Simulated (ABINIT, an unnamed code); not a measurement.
# AlN (P6_3/mmc): G0W0 with ABINIT, start to end, part 2 of 3

How does a plane-wave GW calculation on AlN (P6_3/mmc) run from the first input to the gap?

ABINIT 10.8.3.22 (patched build); LDA and many-body steps on it, plane waves. Known limits of the many-body steps: not at the basis limit; coarse k mesh.

So far. Step 2 (Ground state): The gap is direct, at Γ.

### 3. Bands along the symmetry lines

Level of this step: DFT, LDA, plane waves, norm-conserving pseudopotentials (ABINIT).

Levels along a band path, at the cheap level, show where the edges lie and whether the meshes to come will hold them.

Contents of run.abi:

```
acell 3*1.0 Angstrom
rprim 
  3.312115741816 -0.000000000004 0.000000000000
  -1.656057870905 2.868376372688 0.000000000000
  0.000000000000 0.000000000000 4.187563000000
ntypat 2
znucl 13 7
natom 4
typat 1 1 2 2
xred 
  0.333333333333 0.666666666667 0.750000000000
  0.666666666667 0.333333333333 0.250000000000
  0.333333333333 0.666666666667 0.250000000000
  0.666666666667 0.333333333333 0.750000000000
pp_dirpath "pseudos"
pseudos "Al.upf, N.upf"
ecut 36
iscf -2
irdden 1
kptopt 0
nkpt 75
kpt 
  0.00000000 0.00000000 0.00000000
  0.06250000 0.00000000 0.00000000
  0.12500000 0.00000000 0.00000000
  0.18750000 0.00000000 0.00000000
  0.25000000 0.00000000 0.00000000
  0.31250000 0.00000000 0.00000000
  0.37500000 0.00000000 0.00000000
  0.43750000 0.00000000 0.00000000
  0.50000000 0.00000000 0.00000000
  0.47916667 0.04166667 0.00000000
  0.45833333 0.08333333 0.00000000
  0.43750000 0.12500000 0.00000000
  0.41666666 0.16666666 0.00000000
  0.39583333 0.20833333 0.00000000
  0.37500000 0.25000000 0.00000000
  0.35416666 0.29166666 0.00000000
  0.33333333 0.33333333 0.00000000
  0.29166666 0.29166666 0.00000000
  0.25000000 0.25000000 0.00000000
  0.20833333 0.20833333 0.00000000
  0.16666666 0.16666666 0.00000000
  0.12500000 0.12500000 0.00000000
  0.08333333 0.08333333 0.00000000
  0.04166667 0.04166667 0.00000000
  0.00000000 0.00000000 0.00000000
  0.00000000 0.00000000 0.06250000
  0.00000000 0.00000000 0.12500000
  0.00000000 0.00000000 0.18750000
  0.00000000 0.00000000 0.25000000
  0.00000000 0.00000000 0.31250000
  0.00000000 0.00000000 0.37500000
  0.00000000 0.00000000 0.43750000
  0.00000000 0.00000000 0.50000000
  0.06250000 0.00000000 0.50000000
  0.12500000 0.00000000 0.50000000
  0.18750000 0.00000000 0.50000000
  0.25000000 0.00000000 0.50000000
  0.31250000 0.00000000 0.50000000
  0.37500000 0.00000000 0.50000000
  0.43750000 0.00000000 0.50000000
  0.50000000 0.00000000 0.50000000
  0.47916667 0.04166667 0.50000000
  0.45833333 0.08333333 0.50000000
  0.43750000 0.12500000 0.50000000
  0.41666666 0.16666666 0.50000000
  0.39583333 0.20833333 0.50000000
  0.37500000 0.25000000 0.50000000
  0.35416666 0.29166666 0.50000000
  0.33333333 0.33333333 0.50000000
  0.29166666 0.29166666 0.50000000
  0.25000000 0.25000000 0.50000000
  0.20833333 0.20833333 0.50000000
  0.16666666 0.16666666 0.50000000
  0.12500000 0.12500000 0.50000000
  0.08333333 0.08333333 0.50000000
  0.04166667 0.04166667 0.50000000
  0.00000000 0.00000000 0.50000000
  0.50000000 0.00000000 0.50000000
  0.50000000 0.00000000 0.43750000
  0.50000000 0.00000000 0.37500000
  0.50000000 0.00000000 0.31250000
  0.50000000 0.00000000 0.25000000
  0.50000000 0.00000000 0.18750000
  0.50000000 0.00000000 0.12500000
  0.50000000 0.00000000 0.06250000
  0.50000000 0.00000000 0.00000000
  0.33333333 0.33333333 0.50000000
  0.33333333 0.33333333 0.43750000
  0.33333333 0.33333333 0.37500000
  0.33333333 0.33333333 0.31250000
  0.33333333 0.33333333 0.25000000
  0.33333333 0.33333333 0.18750000
  0.33333333 0.33333333 0.12500000
  0.33333333 0.33333333 0.06250000
  0.33333333 0.33333333 0.00000000
istwfk *1
nband 15
nbdbuf 2
tolwfr 1e-08
nstep 40
prtwf 0
prtvol 0
indata_prefix "in"
outdata_prefix "out"
tmpdata_prefix "tmp"
```

Launch:

```bash
abinit run.abi > log
```

Numbers of over 12 decimals in the logs are rounded to 6 here.

Output:

```text
.Version 10.8.3.22 of ABINIT. v10.8.2 released Aug 2026.

 Symmetries : space group P6_3/m m c (#194); Bravais hP (primitive hexag.)
[... echo of the input left out ...]
== DATASET  1 ==================================================================
-   mpi_nproc: 1, omp_nthreads: -1 (-1 if OMP is not activated)

--- !DatasetInfo
iteration_state: {dtset: 1, }
dimensions: {natom: 4, nkpt: 75, mband: 15, nsppol: 1, nspinor: 1, nspden: 1, mpw: 2805, }
cutoff_energies: {ecut:  36.0, pawecutdg:  -1.0, }
electrons: {nelect:   1.60000000E+01, charge:   0.00000000E+00, occopt:   1.00000000E+00, tsmear:   1.00000000E-02, }

 Real(R)+Recip(G) space primitive vectors, cartesian coordinates (Bohr,Bohr^-1):
 R(1)=  6.2589916  0.0000000  0.0000000  G(1)=  0.1597701  0.0922433  0.0000000
 R(2)= -3.1294958  5.4204458  0.0000000  G(2)=  0.0000000  0.1844867  0.0000000
 R(3)=  0.0000000  0.0000000  7.9133472  G(3)=  0.0000000  0.0000000  0.1263688
 Unit cell volume ucvol=  2.6847237E+02 bohr^3
 Angles (23,13,12)=  9.00000000E+01  9.00000000E+01  1.20000000E+02 degrees

 getcut: wavevector=  0.0000  0.0000  0.0000  ngfft=  36  36  45
         ecut(hartree)=     36.000   => boxcut(ratio)=   2.05862

--- Pseudopotential description ------------------------------------------------
- Al Generated using ONCVPSP code by D. R. Hamann
- 13.00000   3.00000  180309                  znucl, zion, pspdat
12 -1012 2 -1 1854                            pspcod,pspxc,lmax,lloc,mmax
     nproj     2     2     2
  pspatm : epsatm=    0.57439143
         --- l  ekb(1:nproj) -->
             0    5.725870    0.726131
             1    6.190420    0.914022
             2   -4.229503   -0.925599
 pspatm: atomic psp has been read  and splines computed

- N Generated using ONCVPSP code by D. R. Hamann
-  7.00000   5.00000  180309                  znucl, zion, pspdat
12 -1012 1 -1 1058                            pspcod,pspxc,lmax,lloc,mmax
     nproj     2     2     0
  pspatm : epsatm=    5.30777321
         --- l  ekb(1:nproj) -->
[...]
pspatm: atomic psp has been read  and splines computed

--------------------------------------------------------------------------------

================================================================================
 prteigrs : about to open file out_EIG
 Non-SCF case, kpt    1 (  0.00000  0.00000  0.00000), residuals and eigenvalues=
  3.10E-09  5.30E-09  5.20E-09  2.03E-09  5.71E-09  5.97E-09  9.35E-09  3.14E-09
  7.81E-09  7.81E-09  1.41E-09  4.52E-09  6.11E-09  2.07E-05  3.53E-04
 -3.3554E-01 -1.9833E-01  2.1603E-02  1.5479E-01  1.5479E-01  2.1596E-01
  2.1596E-01  2.7484E-01  3.9603E-01  4.3142E-01  5.7190E-01  5.7190E-01
[...]
Non-SCF case, kpt    2 (  0.06250  0.00000  0.00000), residuals and eigenvalues=
  8.25E-09  2.47E-09  1.91E-09  3.40E-09  3.54E-09  3.34E-09  5.76E-09  5.25E-09
[...]
Non-SCF case, kpt   74 (  0.33333  0.33333  0.06250), residuals and eigenvalues=
[...]
Non-SCF case, kpt   75 (  0.33333  0.33333  0.00000), residuals and eigenvalues=
[...]
-2.3984E-01 -2.3984E-01  2.7583E-02  1.0839E-01  1.0839E-01  1.3657E-01
  1.3657E-01  1.8141E-01  4.6324E-01  4.9807E-01  5.9167E-01  5.9167E-01
[...]
--- !ResultsGS
iteration_state: {dtset: 1, }
comment   : Summary of ground state results
lattice_vectors:
- [  6.2589916,  -0.0000000,   0.0000000, ]
- [ -3.1294958,   5.4204458,   0.0000000, ]
- [  0.0000000,   0.0000000,   7.9133472, ]
lattice_lengths: [   6.25899,    6.25899,    7.91335, ]
lattice_angles: [ 90.000,  90.000, 120.000, ] # degrees, (23, 13, 12)
lattice_volume:   2.6847237E+02
convergence: {deltae:  0.000E+00, res2:  0.000E+00, residm:  9.997E-09, diffor:  0.000E+00, }
etotal    :  -2.56715052E+01
entropy   :   0.00000000E+00
fermie    :   2.74842722E-01
cartesian_stress_tensor: null
pressure_GPa: null
xred      :
- [  3.3333E-01,   6.6667E-01,   7.5000E-01, Al]
- [  6.6667E-01,   3.3333E-01,   2.5000E-01, Al]
- [  3.3333E-01,   6.6667E-01,   2.5000E-01,  N]
- [  6.6667E-01,   3.3333E-01,   7.5000E-01,  N]
cartesian_forces: null
force_length_stats: {min: null, max: null, mean: null, }

 Integrated electronic density in atomic spheres:
 ------------------------------------------------
 Atom  Sphere_radius  Integrated_density
[...]
================================================================================

 ----iterations are completed or convergence reached----

 Mean square residual over all n,k,spin=   52.450E-10; max=  99.965E-10
 reduced coordinates (array xred) for    4 atoms
[...]
0.333333333333      0.666666666667      0.250000000000
       0.666666666667      0.333333333333      0.750000000000

 cartesian coordinates (angstrom) at end:
    1      2e-12     1.912251     3.140672
    2      1.656058     0.956125     1.046891
    3      2e-12     1.912251     1.046891
    4      1.656058     0.956125     3.140672
 length scales=  1.889726125908  1.889726125908  1.889726125908 bohr
              =  1.000000000000  1.000000000000  1.000000000000 angstroms
 prteigrs : about to open file out_EIG
 Eigenvalues (hartree) for nkpt=  75  k points:
 kpt#   1, nband= 15, wtk=  1.00000, kpt=  0.0000  0.0000  0.0000 (reduced coord)
[...]
kpt#   2, nband= 15, wtk=  1.00000, kpt=  0.0625  0.0000  0.0000 (reduced coord)
[...]
kpt#   3, nband= 15, wtk=  1.00000, kpt=  0.1250  0.0000  0.0000 (reduced coord)
[...]
kpt#  74, nband= 15, wtk=  1.00000, kpt=  0.3333  0.3333  0.0625 (reduced coord)
  -0.23955   -0.23955    0.02852    0.09800    0.09800    0.14768    0.14768    0.17862
   0.46661    0.49866    0.59172    0.59172    0.68049    0.69609    0.69609
 kpt#  75, nband= 15, wtk=  1.00000, kpt=  0.3333  0.3333  0.0000 (reduced coord)
  -0.23984   -0.23984    0.02758    0.10839    0.10839    0.13657    0.13657    0.18141
   0.46324    0.49807    0.59167    0.59167    0.68043    0.70901    0.71080

== END DATASET(S) ==============================================================
================================================================================

 -outvars: echo values of variables after computation  --------
            nband          15
             nkpt          75
          spgroup         194
 [... the other variables as echoed above ...]

 Calculation completed.
```

This step gave:

```yaml
gap: 3.298 eV
k_of_the_valence_top: 0, 0, 0
k_of_the_conduction_bottom: 0, 0, 0
least_direct_gap: 3.298 eV
```

The gap is 3.298 eV, as in the run before at this level.

The electronic bands at the labelled points (eV, zero at the top of the highest filled band; v1 is the highest filled band, c1 the lowest empty one):

| point | v4 | v3 | v2 | v1 | c1 | c2 | c3 | c4 |
| --- | --- | --- | --- | --- | --- | --- | --- | --- |
| Γ | -3.27 | -1.60 | -1.60 | 0.00 | 3.30 | 4.26 | 8.08 | 8.08 |
| M | -4.49 | -4.32 | -2.89 | -1.46 | 3.74 | 7.01 | 7.12 | 9.15 |
| K | -4.53 | -3.76 | -3.76 | -2.54 | 5.13 | 6.07 | 8.62 | 8.62 |
| Γ | -3.27 | -1.60 | -1.60 | 0.00 | 3.30 | 4.26 | 8.08 | 8.08 |
| A | -2.47 | -2.47 | -2.47 | -2.47 | 5.59 | 5.59 | 8.29 | 8.29 |
| L | -3.25 | -3.25 | -1.74 | -1.74 | 4.98 | 4.98 | 9.13 | 9.13 |
| H | -5.16 | -5.16 | -0.81 | -0.81 | 6.77 | 6.77 | 7.96 | 7.96 |
| A | -2.47 | -2.47 | -2.47 | -2.47 | 5.59 | 5.59 | 8.29 | 8.29 |
| jump to L | -3.25 | -3.25 | -1.74 | -1.74 | 4.98 | 4.98 | 9.13 | 9.13 |
| M | -4.49 | -4.32 | -2.89 | -1.46 | 3.74 | 7.01 | 7.12 | 9.15 |
| jump to H | -5.16 | -5.16 | -0.81 | -0.81 | 6.77 | 6.77 | 7.96 | 7.96 |
| K | -4.53 | -3.76 | -3.76 | -2.54 | 5.13 | 6.07 | 8.62 | 8.62 |

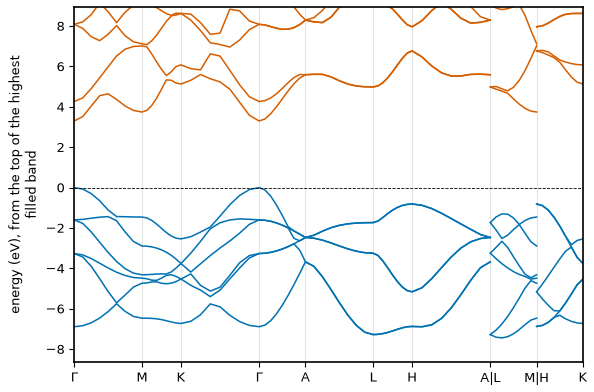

Electronic bands along the path; lines of filled and empty bands in two colours.

### 4. Empty states on the mesh, 3×3×2 mesh, 78 bands

The sums over transitions need many empty states on a uniform mesh; this step solves for them.

Contents of run.abi:

```
acell 3*1.0 Angstrom
rprim 
  3.312115741816 -0.000000000004 0.000000000000
  -1.656057870905 2.868376372688 0.000000000000
  0.000000000000 0.000000000000 4.187563000000
ntypat 2
znucl 13 7
natom 4
typat 1 1 2 2
xred 
  0.333333333333 0.666666666667 0.750000000000
  0.666666666667 0.333333333333 0.250000000000
  0.333333333333 0.666666666667 0.250000000000
  0.666666666667 0.333333333333 0.750000000000
pp_dirpath "pseudos"
pseudos "Al.upf, N.upf"
ecut 36
ngkpt 3 3 2
nshiftk 1
shiftk 0 0 0
kptopt 1
chksymbreak 0
iscf -2
irdden 1
istwfk *1
nband 78
nbdbuf 6
tolwfr 1e-09
nstep 60
prtvol 0
indata_prefix "in"
outdata_prefix "out"
tmpdata_prefix "tmp"
```

Launch:

```bash
abinit run.abi > log
```

Output:

```text
.Version 10.8.3.22 of ABINIT. v10.8.2 released Aug 2026.

 Symmetries : space group P6_3/m m c (#194); Bravais hP (primitive hexag.)
[... echo of the input left out ...]
== DATASET  1 ==================================================================
-   mpi_nproc: 1, omp_nthreads: -1 (-1 if OMP is not activated)

--- !DatasetInfo
iteration_state: {dtset: 1, }
dimensions: {natom: 4, nkpt: 6, mband: 78, nsppol: 1, nspinor: 1, nspden: 1, mpw: 2794, }
cutoff_energies: {ecut:  36.0, pawecutdg:  -1.0, }
electrons: {nelect:   1.60000000E+01, charge:   0.00000000E+00, occopt:   1.00000000E+00, tsmear:   1.00000000E-02, }

 Real(R)+Recip(G) space primitive vectors, cartesian coordinates (Bohr,Bohr^-1):
 R(1)=  6.2589916  0.0000000  0.0000000  G(1)=  0.1597701  0.0922433  0.0000000
 R(2)= -3.1294958  5.4204458  0.0000000  G(2)=  0.0000000  0.1844867  0.0000000
 R(3)=  0.0000000  0.0000000  7.9133472  G(3)=  0.0000000  0.0000000  0.1263688
 Unit cell volume ucvol=  2.6847237E+02 bohr^3
 Angles (23,13,12)=  9.00000000E+01  9.00000000E+01  1.20000000E+02 degrees

 getcut: wavevector=  0.0000  0.0000  0.0000  ngfft=  36  36  45
         ecut(hartree)=     36.000   => boxcut(ratio)=   2.05862

--- Pseudopotential description ------------------------------------------------
- Al Generated using ONCVPSP code by D. R. Hamann
- 13.00000   3.00000  180309                  znucl, zion, pspdat
12 -1012 2 -1 1854                            pspcod,pspxc,lmax,lloc,mmax
     nproj     2     2     2
  pspatm : epsatm=    0.57439143
         --- l  ekb(1:nproj) -->
             0    5.725870    0.726131
             1    6.190420    0.914022
             2   -4.229503   -0.925599
 pspatm: atomic psp has been read  and splines computed

- N Generated using ONCVPSP code by D. R. Hamann
-  7.00000   5.00000  180309                  znucl, zion, pspdat
12 -1012 1 -1 1058                            pspcod,pspxc,lmax,lloc,mmax
     nproj     2     2     0
  pspatm : epsatm=    5.30777321
         --- l  ekb(1:nproj) -->
[...]
pspatm: atomic psp has been read  and splines computed

--------------------------------------------------------------------------------

================================================================================
 prteigrs : about to open file out_EIG
 Non-SCF case, kpt    1 (  0.00000  0.00000  0.00000), residuals and eigenvalues=
  4.39E-10  4.93E-10  1.95E-10  2.21E-10  4.38E-10  1.16E-10  8.01E-10  1.83E-10
  5.13E-10  3.29E-10  8.05E-11  1.66E-10  4.34E-10  8.39E-10  8.03E-11  3.34E-10
  8.64E-10  8.56E-11  4.55E-11  2.78E-10  6.49E-10  4.84E-11  6.69E-10  8.38E-10
[...]
1.27E-09  2.90E-09  1.82E-07  5.49E-05  3.92E-04  3.01E-04
 -3.3554E-01 -1.9833E-01  2.1603E-02  1.5479E-01  1.5479E-01  2.1596E-01
  2.1596E-01  2.7484E-01  3.9603E-01  4.3142E-01  5.7190E-01  5.7190E-01
[...]
2.8141E+00  2.8141E+00  2.8555E+00  2.9316E+00  2.9329E+00  2.9537E+00
 prteigrs : prtvol=0 or 1, do not print more k-points.

--- !ResultsGS
iteration_state: {dtset: 1, }
comment   : Summary of ground state results
lattice_vectors:
- [  6.2589916,  -0.0000000,   0.0000000, ]
- [ -3.1294958,   5.4204458,   0.0000000, ]
- [  0.0000000,   0.0000000,   7.9133472, ]
lattice_lengths: [   6.25899,    6.25899,    7.91335, ]
lattice_angles: [ 90.000,  90.000, 120.000, ] # degrees, (23, 13, 12)
lattice_volume:   2.6847237E+02
convergence: {deltae:  0.000E+00, res2:  0.000E+00, residm:  9.865E-10, diffor:  0.000E+00, }
etotal    :  -2.56715052E+01
entropy   :   0.00000000E+00
fermie    :   2.74842722E-01
cartesian_stress_tensor: null
pressure_GPa: null
xred      :
- [  3.3333E-01,   6.6667E-01,   7.5000E-01, Al]
- [  6.6667E-01,   3.3333E-01,   2.5000E-01, Al]
- [  3.3333E-01,   6.6667E-01,   2.5000E-01,  N]
- [  6.6667E-01,   3.3333E-01,   7.5000E-01,  N]
cartesian_forces: null
force_length_stats: {min: null, max: null, mean: null, }

 Integrated electronic density in atomic spheres:
 ------------------------------------------------
 Atom  Sphere_radius  Integrated_density
[...]
================================================================================

 ----iterations are completed or convergence reached----

 Mean square residual over all n,k,spin=   39.398E-11; max=  98.648E-11
 reduced coordinates (array xred) for    4 atoms
[...]
0.333333333333      0.666666666667      0.250000000000
       0.666666666667      0.333333333333      0.750000000000

 cartesian coordinates (angstrom) at end:
    1      2e-12     1.912251     3.140672
    2      1.656058     0.956125     1.046891
    3      2e-12     1.912251     1.046891
    4      1.656058     0.956125     3.140672
 length scales=  1.889726125908  1.889726125908  1.889726125908 bohr
              =  1.000000000000  1.000000000000  1.000000000000 angstroms
 prteigrs : about to open file out_EIG
 Eigenvalues (hartree) for nkpt=   6  k points:
 kpt#   1, nband= 78, wtk=  0.05556, kpt=  0.0000  0.0000  0.0000 (reduced coord)
[...]
2.28615    2.35246    2.39215    2.39215    2.42326    2.45255    2.45255    2.45267
   2.48039    2.48039    2.53077    2.53077    2.64951    2.79562    2.79562    2.80153
   2.81409    2.81409    2.85553    2.93163    2.93289    2.95366
 prteigrs : prtvol=0 or 1, do not print more k-points.

== END DATASET(S) ==============================================================
================================================================================

 -outvars: echo values of variables after computation  --------
            nband          78
             nkpt           6
          spgroup         194
 [... the other variables as echoed above ...]

 Calculation completed.
```

This step gave:

| Item | Value |
| --- | --- |
| gap | 3.298 eV |
| k of the valence top | 0, 0, 0 |
| k of the conduction bottom | 0, 0, 0 |
| least direct gap | 3.298 eV |
| k points computed | 6 |
| lowest point of the top converged band, above the valence top | 62.0673 eV |

On this mesh the gap is 3.298 eV.

### 5. Screening, 3×3×2 mesh, 72 bands, screening to 176.9 eV

The RPA dielectric matrix is built and inverted for each q.

This step: RPA screening on LDA, plane waves, norm-conserving pseudopotentials.

Changes to run.abi since step 4:

```diff
@@ -22,10 +22,11 @@
 chksymbreak 0
-iscf -2
-irdden 1
 istwfk *1
-nband 78
-nbdbuf 6
-tolwfr 1e-09
-nstep 60
-prtvol 0
+occopt 1
+irdwfk 1
+optdriver 3
+nband 72
+ecuteps 6.5
+inclvkb 2
+awtr 1
+symchi 1
 indata_prefix "in"
```

Launch:

```bash
abinit run.abi > log
```

Output:

```text
.Version 10.8.3.22 of ABINIT. v10.8.2 released Aug 2026.

 Symmetries : space group P6_3/m m c (#194); Bravais hP (primitive hexag.)
[... echo of the input left out ...]
== DATASET  1 ==================================================================
-   mpi_nproc: 1, omp_nthreads: -1 (-1 if OMP is not activated)

--- !DatasetInfo
iteration_state: {dtset: 1, }
dimensions: {natom: 4, nkpt: 6, mband: 72, nsppol: 1, nspinor: 1, nspden: 1, mpw: 2794, }
cutoff_energies: {ecut:  36.0, pawecutdg:  -1.0, }
electrons: {nelect:   1.60000000E+01, charge:   0.00000000E+00, occopt:   1.00000000E+00, tsmear:   1.00000000E-02, }

 SCREENING: Calculation of the susceptibility and dielectric matrices

 Based on a program developped by R.W. Godby, V. Olevano, G. Onida, and L. Reining.
 Incorporated in ABINIT by V. Olevano, G.-M. Rignanese, and M. Torrent.
.Using double precision arithmetic ; gwpc =  8

[... cell and pseudopotentials left out ...]
--------------------------------------------------------------------------------

 ==== K-mesh for the wavefunctions ====
 Number of points in the irreducible wedge :     6
[... list of points left out ...]
 Together with 24 symmetry operations and time-reversal symmetry
 yields    18 points in the full Brillouin Zone.

 ==== Q-mesh for the screening function ====
 Number of points in the irreducible wedge :     6
[... list of points left out ...]
 Together with 24 symmetry operations and time-reversal symmetry
 yields    18 points in the full Brillouin Zone.

 setmesh: FFT mesh size selected  =    24x   24x   32
          total number of points  =        18432

 vcoul_init : cutoff-mode = AUXILIARY_FUNCTION
 q-points for optical limit:   1
     1)      0.000010    0.000020    0.000030

- screening: taking advantage of time-reversal symmetry
- Maximum band index for partially occupied states nbvw = 8
- Remaining bands to be divided among processors   nbcw = 64
- Number of bands treated by each node ~64

 Number of electrons calculated from density =   16.0000; Expected =   16.0000
 average of density, n =  0.059596
 r_s =    1.5882
 omega_plasma =   23.5486 [eV]

 calculating chi0 at frequencies [eV] :
  1    0.000000E+00    0.000000E+00
  2    0.000000E+00    2.354864E+01

--------------------------------------------------------------------------------
  q-point number  1        q = ( 0.000000, 0.000000, 0.000000) [r.l.u.]
--------------------------------------------------------------------------------
[... chi0 elements left out ...]
 For q-point:  0.000010 0.000020 0.000030
  dielectric constant =   4.8842
  dielectric constant without local fields =   5.3643

  Average fulfillment of the sum rule on Im[epsilon] for q-point    1 :     70.52  [%]
[... wings left out ...]
  q-point number  2        q = ( 0.333333, 0.000000, 0.000000) [r.l.u.]
--------------------------------------------------------------------------------
[... chi0 elements left out ...]
  Average fulfillment of the sum rule on Im[epsilon] for q-point    2 :     78.58  [%]

 [... 4 further q-points ...]
```

Numbers from this step:

- ε∞ with local fields, on this mesh, along the program's q direction: 4.884
- the same without local fields: 5.364
- plasma frequency: 23.55 eV
- plane waves in the screening matrix: 225

Local fields lower ε∞ by 9 %. On a Γ-centred mesh this coarse the value itself is usually too large, while a short band sum pulls it down.

[end of part 2 of 3]

[Paths, hosts, dates, memory and timing lines, banners, echoed tables and standing remarks are left out of the program output.]

[Logs are printed without paths, hosts, clocks, repeated set-up lines and the standing remarks that a program may print on its own settings, such as how far it seeks lower states.]

[Runs of the session that timed out or met a known fault of the program may be left out.]

[Hosts, paths, dates, database ids (printed as entryN), source tags and the programs' standing remarks are cut or masked in the printed files.]

[G0W0 gaps are taken among the corrected bands and points alone; a level outside them can change the order at an edge.]

[Where the unnamed code stands beside ABINIT at settings called matched, ABINIT's density can come from a denser mesh and the files from another edition; pairs whose starting gaps differed by over 0.03 eV were left out, so agreement reads better than it is.]
